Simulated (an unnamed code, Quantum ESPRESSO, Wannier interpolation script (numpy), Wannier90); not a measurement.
# Fe4N: intrinsic Hall effects, part 3 of 4

Aim: the intrinsic anomalous Hall and Nernst conductivities of Fe4N, and how far they are converged.

Quantum ESPRESSO and Wannier90; PBE, plane waves, spinors with spin–orbit coupling; Wannier interpolation.

So far. Step 2 (Self-consistent run): The run ends ferromagnetic, in the typed pattern.

### Step 9. Interpolation on dense meshes

Level of this step: Wannier interpolation of PBE plane-wave DFT on spinors with spin-orbit coupling, PseudoDojo norm-conserving fully relativistic potentials; rigid bands, intrinsic parts; majority spin along the axis (Wannier interpolation script (numpy)).

Now the model is summed over the zone. Several meshes show the convergence; the finer ones use the symmetry of the state to skip equivalent points.

A script takes Wannier90's subspace and gauge as they are, with no iterations of its own, and reads the exact spin matrices. Pairs of states closer than 0.02 eV are damped in the spin and orbital sums (the key broadening serves the optics alone). Meshes are rounded to multiples of the Wannier mesh, and the results are averaged over the point group, which imposes its zeros and equalities. Vectors are given as (σ_yz, σ_zx, σ_xy). The axis is that of the majority spin, which the programs print as a positive magnetization (up less down electrons); the magnetic moment of electrons points against their spin, so papers that count along it give the other sign.

Contents of berry.in:

```
seed = w
model = wannier90
reduce_mesh = true
fermi_energy = 19.10597
temperature = 300
threads = 16
electrons = 37
moments = 0.000 -0.000 1.967  -0.000 0.000 1.967  -0.000 -0.000 1.967  -0.000 -0.000 2.667  0.000 -0.000 0.034
meshes = 28 28 28  56 56 56  84 84 84
outer_window = 0.5 71.98
frozen_window = 0.5 22.11
broadening = 0.2
plane = -0.5 -0.5 -0.0  1 0 0  0 1 0
plane_points = 61
node_window = 0.2
node_mesh = 10
```

The run is started by

```
> python berry.py berry.in
```

The log of the run:

```text
Wannier interpolation of Berry-phase quantities

 bands 162, functions 80, k-points 64 (4 4 4), neighbours 6
 states in the outer window: 152 to 161; frozen: 48 to 51
 subspace: Omega_I = 41.0921 A^2 [...]; least singular value of the projections 2.39e-01; [...]; share on the trial orbitals 0.9876
 total spread 53.3284 A^2
   n      centre (A)                     spread (A^2)
   1   -0.2081    2.3731    2.0300     0.8093
   2    0.1002    1.2433    1.7703     0.7784
   3   -0.1046    1.9372    1.2275     0.8179
   4    0.0720    1.7871    2.4615     0.7933
   5    0.5397    1.9105    1.8964     0.8625
   6   -0.5360    1.8333    1.8362     0.8516
[...]
sums are averaged over 16 operations of the point group (8 with time reversal)
 Fermi level of the model for 37 electrons at 300 K: 19.1194 eV (+13 meV from the typed one)
 model ready after 25 s

 anomalous Hall conductivity at the Fermi level (S/cm)
   mesh            T = 0: yz          zx          xy    |  T: yz          zx          xy       seconds   points summed
   28   28   28          0.0         0.0     -1601.5  |         0.0         0.0     -1171.4      35.4     21952
   56   56   56          0.0         0.0     -1482.8  |         0.0         0.0     -1331.6      29.6     18432
   84   84   84          0.0         0.0     -1589.6  |         0.0         0.0     -1264.0      71.3     46464
 mesh 28 28 28: spin Hall z:xy x:yz y:zx      -1.6     -77.5     -81.0; orbital    1998.1    2044.8    2063.2; Nernst   0.000   0.000  -2.652
 mesh 56 56 56: spin Hall z:xy x:yz y:zx     -19.4     -52.3     -84.4; orbital    1993.8    2045.8    2082.2; Nernst   0.000   0.000  -1.719
 mesh 84 84 84: spin Hall z:xy x:yz y:zx     -22.5     -58.6     -92.0; orbital    1987.6    2033.8    2072.9; Nernst   0.000   0.000  -2.537
 largest part removed by the averaging on the shifted mesh 28 28 28 (noise of model and mesh): ahc 63, shc 20, ohc 56

 at the Fermi level, T = 300 K: states below 37.000, density of states 6.806 /eV a cell
 anomalous Nernst conductivity yz zx xy (A/(m K)):     0.000     0.000    -2.537
 plasma energies xx yy zz (eV):    4.123    4.123    4.138
 spin moment of the model (muB):    0.000    0.000    9.341
 orbital moment about the atoms (muB):   0.0000   0.0000   0.2885
 spin Hall conductivity ((hbar/e) S/cm); rows current, columns field
   x         0.0        0.0        0.0
             0.0        0.0      -58.6
             0.0       92.0        0.0
   y         0.0        0.0       58.6
             0.0        0.0        0.0
           -92.0        0.0        0.0
   z         0.0      -22.5        0.0
            22.5        0.0        0.0
             0.0        0.0        0.0
 orbital (atom-centred) Hall conductivity ((hbar/e) S/cm); rows current, columns field
   x         0.0        0.0        0.0
             0.0        0.0     2033.8
             0.0    -2072.9        0.0
   y         0.0        0.0    -2033.8
             0.0        0.0        0.0
          2072.9        0.0        0.0
   z         0.0     1987.6        0.0
         -1987.6        0.0        0.0
             0.0        0.0        0.0
[...]
curvature map on 61 x 61 points: largest |Omega| x y z (A^2)     2485.1     2923.8      141.1

 touching points of neighbouring bands within 0.2 eV: 40 found (49 s; the search isn't exhaustive)
    k (fractional)              lower band  E-EF (eV)  Chern number
  -0.2951  -0.3413   0.0000       37      -0.028 line or unresolved
   0.2067  -0.1767   0.2146       36       0.063 line or unresolved
   0.2212   0.2251   0.2156       36       0.068 line or unresolved
  -0.0031  -0.0068   0.0152       38       0.160 line or unresolved
  -0.3300  -0.3181  -0.3336       36      -0.072 line or unresolved
   0.2380  -0.2700  -0.0953       38       0.032 line or unresolved
  -0.3498  -0.2922   0.0003       37      -0.029 line or unresolved
   0.2866   0.2327  -0.0882       38       0.031 line or unresolved
   0.2349   0.2876  -0.0864       38       0.029 line or unresolved
  -0.2182  -0.3579  -0.0038       38       0.044 line or unresolved
  -0.2788   0.2331  -0.0932       38       0.033 line or unresolved
   0.4512  -0.1547   0.4986       37      -0.036 line or unresolved
   0.2014  -0.2295  -0.1469       38       0.075 line or unresolved
   0.2983   0.3213  -0.0016       37      -0.021 line or unresolved
  -0.4077  -0.1743  -0.0027       38       0.116 line or unresolved
  -0.4298   0.1593  -0.1166       37       0.163 line or unresolved
   0.4297  -0.1606  -0.1141       37       0.160 line or unresolved
  -0.1611  -0.4321  -0.1134       37       0.157 line or unresolved
  -0.3016   0.1282   0.1851       37       0.055 line or unresolved
  -0.2851   0.4074  -0.2801       38       0.025       +1
   0.3154   0.3158  -0.0480       36      -0.031 line or unresolved
  -0.2264   0.2012  -0.1490       38       0.076 line or unresolved
  -0.1987  -0.1967   0.1679       37       0.059 line or unresolved
  -0.1281  -0.3074   0.1842       37       0.058 line or unresolved
  -0.1277   0.3547   0.1516       38       0.111 line or unresolved
  -0.0479   0.0441   0.2320       38       0.171 line or unresolved
   0.0371   0.1531  -0.1720       38       0.158 line or unresolved
  -0.1688   0.0177   0.1449       38       0.173 line or unresolved
  -0.1815  -0.1853  -0.2724       37       0.071 line or unresolved
   0.0000   0.4978  -0.2775       37      -0.079 line or unresolved
  -0.3268  -0.3209  -0.3092       37      -0.017 line or unresolved
  -0.3235  -0.3244  -0.0397       36      -0.042 line or unresolved
  -0.3192   0.3186  -0.0446       36      -0.036 line or unresolved
   0.2770   0.1478  -0.1950       37       0.054 line or unresolved
  -0.3199   0.3172   0.0442       36      -0.038 line or unresolved
   0.1462   0.3206  -0.1594       37       0.075 line or unresolved
   0.0071   0.4971  -0.4996       36      -0.004 line or unresolved
  -0.1020   0.2555  -0.2554       38       0.035 line or unresolved
  -0.2900   0.3610  -0.0013       37      -0.035 line or unresolved
   0.4920   0.4987  -0.1277       37       0.031 line or unresolved

 done after 243 s
```

Wall time 4.1 min (16 threads of Arm Neoverse V2, shared host); peak memory 1.1 GiB; 39 min of CPU time.

The model follows the run's bands within 1.5 eV of the Fermi energy to 7.1 meV r.m.s. and 89 meV at worst, inside the 50 and 400 meV that were set as limits.

On the meshes from coarse to fine the Hall conductivity along the spin axis at 300 K reads -1171, -1332 and -1264 S/cm. The last step changes it by about 5 %.

On the meshes from coarse to fine the spin Hall component z:xy at 300 K reads -2, -19 and -22 (hbar/e) S/cm. The value is small, and the last step changes it by about 3.

T = 300 K, mesh [84, 84, 84]. Table of anomalous Hall conductivity, xy by shift of the Fermi energy, zero at the neutral filling:

| shift of the Fermi energy (eV) | anomalous Hall conductivity, xy (S/cm) |
| --- | --- |
| -1.4 | -1129 |
| -1.2 | -100 |
| -1.0 | -158 |
| -0.8 | -442 |
| -0.6 | -519 |
| -0.4 | -279 |
| -0.2 | -1014 |
| 0.0 | -1264 |
| 0.2 | -805 |
| 0.4 | -502 |
| 0.6 | -711 |
| 0.8 | -553 |
| 1.0 | -384 |
| 1.2 | -187 |
| 1.4 | -749 |

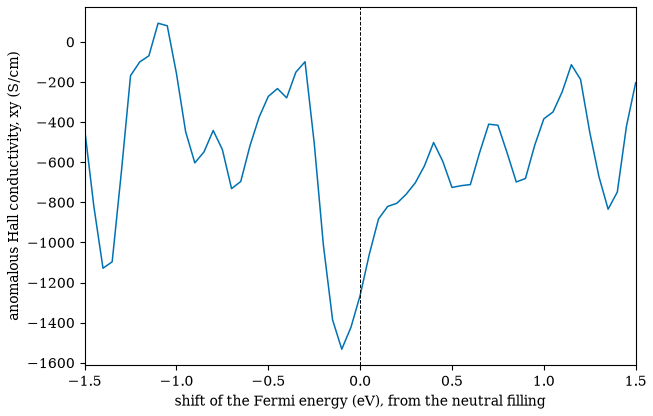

Anomalous Hall conductivity, xy against shift of the Fermi energy.

T = 300 K, mesh [84, 84, 84]. Spin Hall conductivity, z:xy against shift of the Fermi energy, zero at the neutral filling:

```csv
shift of the Fermi energy (eV),"spin Hall conductivity, z:xy ((hbar/e) S/cm)"
-1.4,-366
-1.2,23.9
-1.0,249
-0.8,95.8
-0.6,-126
-0.4,27.9
-0.2,-73.6
0.0,-22.5
0.2,-185
0.4,-97.1
0.6,-95.1
0.8,-189
1.0,-59.9
1.2,-5.20
1.4,-82.0
```

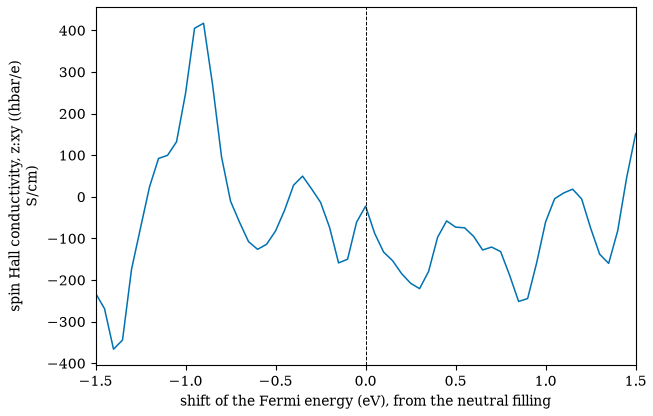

Spin Hall conductivity, z:xy, plotted against shift of the Fermi energy.

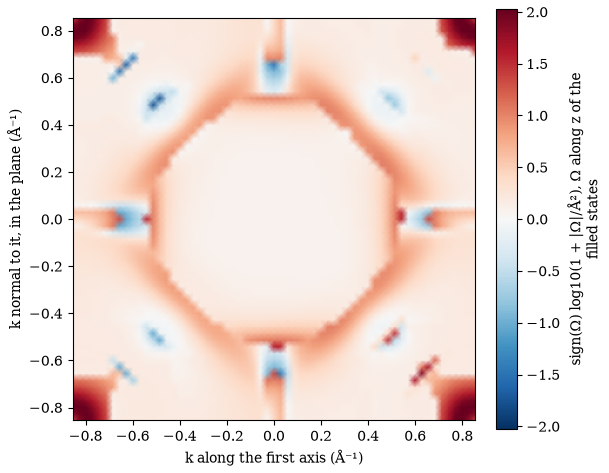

Sign(Ω) log10(1 + |Ω|/Å²), Ω along z of the filled states over k along [1.0, 0.0, 0.0] and k along [0.0, 1.0, 0.0].

Touching points found near the Fermi energy:

```
     k1       k2       k3  lower band of the model  E - EF (eV)  Chern number (0: line or unresolved)
-0.2951  -0.3413        0                       37       -0.028                                     0
 0.2067  -0.1767   0.2146                       36        0.063                                     0
 0.2212   0.2251   0.2156                       36        0.068                                     0
-0.0031  -0.0068   0.0152                       38         0.16                                     0
  -0.33  -0.3181  -0.3336                       36       -0.072                                     0
  0.238    -0.27  -0.0953                       38        0.032                                     0
-0.3498  -0.2922  3.00e-4                       37       -0.029                                     0
 0.2866   0.2327  -0.0882                       38        0.031                                     0
 0.2349   0.2876  -0.0864                       38        0.029                                     0
-0.2182  -0.3579  -0.0038                       38        0.044                                     0
-0.2788   0.2331  -0.0932                       38        0.033                                     0
 0.4512  -0.1547   0.4986                       37       -0.036                                     0
 0.2014  -0.2295  -0.1469                       38        0.075                                     0
 0.2983   0.3213  -0.0016                       37       -0.021                                     0
-0.4077  -0.1743  -0.0027                       38        0.116                                     0
-0.4298   0.1593  -0.1166                       37        0.163                                     0
 0.4297  -0.1606  -0.1141                       37         0.16                                     0
-0.1611  -0.4321  -0.1134                       37        0.157                                     0
-0.3016   0.1282   0.1851                       37        0.055                                     0
-0.2851   0.4074  -0.2801                       38        0.025                                     1
 0.3154   0.3158   -0.048                       36       -0.031                                     0
-0.2264   0.2012   -0.149                       38        0.076                                     0
-0.1987  -0.1967   0.1679                       37        0.059                                     0
-0.1281  -0.3074   0.1842                       37        0.058                                     0
-0.1277   0.3547   0.1516                       38        0.111                                     0
-0.0479   0.0441    0.232                       38        0.171                                     0
 0.0371   0.1531   -0.172                       38        0.158                                     0
-0.1688   0.0177   0.1449                       38        0.173                                     0
-0.1815  -0.1853  -0.2724                       37        0.071                                     0
      0   0.4978  -0.2775                       37       -0.079                                     0
-0.3268  -0.3209  -0.3092                       37       -0.017                                     0
-0.3235  -0.3244  -0.0397                       36       -0.042                                     0
-0.3192   0.3186  -0.0446                       36       -0.036                                     0
  0.277   0.1478   -0.195                       37        0.054                                     0
-0.3199   0.3172   0.0442                       36       -0.038                                     0
 0.1462   0.3206  -0.1594                       37        0.075                                     0
 0.0071   0.4971  -0.4996                       36       -0.004                                     0
 -0.102   0.2555  -0.2554                       38        0.035                                     0
  -0.29    0.361  -0.0013                       37       -0.035                                     0
  0.492   0.4987  -0.1277                       37        0.031                                     0
```

Lorentzian half width 0.2 eV; sound only where both levels lie in the frozen window. The interband conductivity by photon energy:

| photon energy (eV) | Re xx = Re yy (S/cm) | Re zz (S/cm) | Re xy (S/cm) | Im xy (S/cm) |
| --- | --- | --- | --- | --- |
| 0.000 | 4275 | 4289 | -489 | 0 |
| 0.500 | 4228 | 4259 | -289 | -152 |
| 1.000 | 4860 | 4865 | -210 | -225 |
| 1.500 | 4524 | 4523 | -107 | -215 |
| 2.000 | 4399 | 4394 | -53 | -168 |
| 2.500 | 5422 | 5416 | -59 | -185 |
| 3.000 | 6312 | 6311 | 23 | -204 |
| 3.500 | 5845 | 5846 | 63 | -130 |
| 4.000 | 5301 | 5297 | 47 | -92 |
| 4.500 | 4938 | 4936 | 54 | -85 |
| 5.000 | 4845 | 4843 | 46 | -51 |
| 5.500 | 5003 | 5006 | 25 | -70 |
| 6.000 | 5041 | 5047 | 69 | -63 |

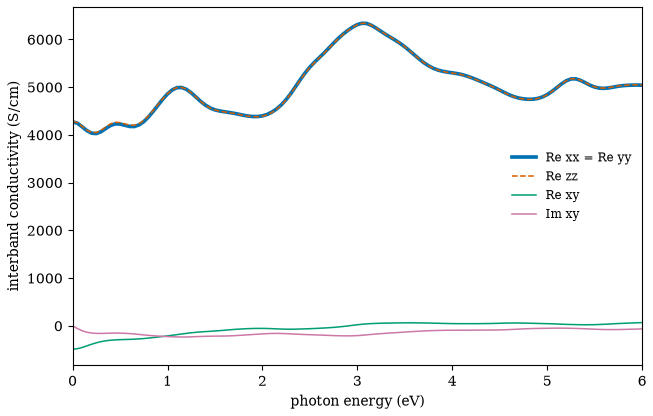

Interband conductivity against photon energy.

(Continued in part 4 of 4.)

[Logs and program files are shortened in this print: banners, set-up blocks, solver, clock and traceback lines can be left out without a mark of their own.]

[Logs are printed without paths, hosts, clocks, repeated set-up lines and the standing remarks that a program may print on its own settings, such as how far it seeks lower states.]

[Hosts, paths, dates, database ids (printed as entryN), source tags and the programs' standing remarks are cut or masked in the printed files.]

[Where a cell is said to come from a database of computed structures, the database is the Materials Project.]

[Lattice constants of own cells that a recipe calls measured were typed without a cited source.]

[This study's Quantum ESPRESSO runs used version 7.5.]
